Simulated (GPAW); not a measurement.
## BaS (Fm-3m): ε∞ against the local-field cutoff

The size of the dielectric matrix of BaS (Fm-3m) is raised step by step, on the same bands.

The structure is cubic, space group Fm-3m (No. 225). The conventional cell has a = 6.388 Å, b = 6.388 Å, c = 6.388 Å, α = 90.00°, β = 90.00°, γ = 90.00°. Ba on site a has 6 S at 3.19 Å as nearest neighbours. Around S on site b lie 6 Ba at 3.19 Å.

Method: GPAW 26.7.0, PBE, RPA, k-mesh 9×9×9, Lorentzian half width 0.15 eV.

Launch of the response step: `OMP_NUM_THREADS=1 python df.py`. The series took 3.4 min in all, its band step included, on 1 thread of Arm Neoverse V1, with other jobs on the host.

```
cutoff (eV)  time of the step (s)      ε∞
         20                    12  4.5783
         40                    12  4.5515
         60                    13  4.4946
        100                    20  4.4774
        150                    38       ?
```

The number of plane waves grows as cutoff^(3/2); a common extrapolation takes the result as linear in its inverse.

Working, on the rows shown:

| x = cutoff^(−3/2) (eV^−3/2) | y = ε∞ |
| --- | --- |
| 0.0111803 | 4.5783 |
| 0.00395285 | 4.5515 |
| 0.00215166 | 4.4946 |
| 0.001 | 4.4774 |

Means: x̄ = 0.0045712, ȳ = 4.5255. Σ(x − x̄)(y − ȳ) = 0.0005794, Σ(x − x̄)² = 6.267e-05. Slope = 0.0005794 / 6.267e-05 = 9.246; intercept = ȳ − slope · x̄ = 4.4832. The line misses the rows shown by at most 0.032.

**Question.** What does the fit predict for the withheld row, and how well does it do?

**Answer.** At x = 0.00054433 the line gives y = 4.4882. The run gave 4.4752, so the extrapolation is off by 0.013, 13 % of the range in the table. The law describes these rows poorly: it misses even the rows shown by over a tenth of the range.

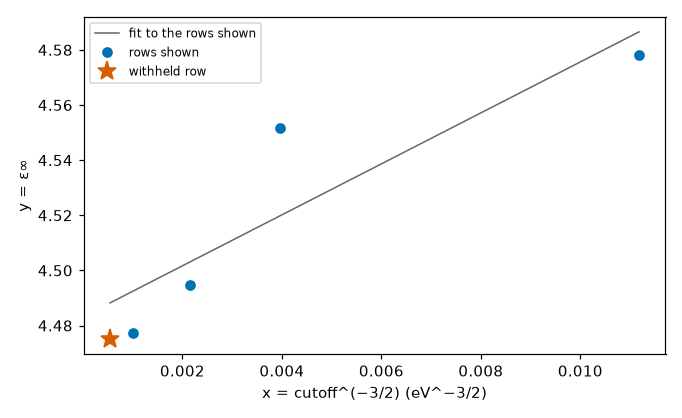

Refitted with all rows, the slope is 9.8 and the intercept 4.4785. The line reaches 4.478 at infinite cutoff, 0.1 % from the last run, while the last two runs differ by 0.05 %. ε∞ moves in steps as shells of reciprocal vectors enter, so the limit is good only to about the larger of these. Excitons are left out; PBE gaps are as a rule too small. The values come from a sum over the points of one k-mesh and carry its error, which grows as the direct gap shrinks. Spin-orbit coupling is left out.

[Logs are printed without paths, hosts, clocks, repeated set-up lines and the standing remarks that a program may print on its own settings, such as how far it seeks lower states.]
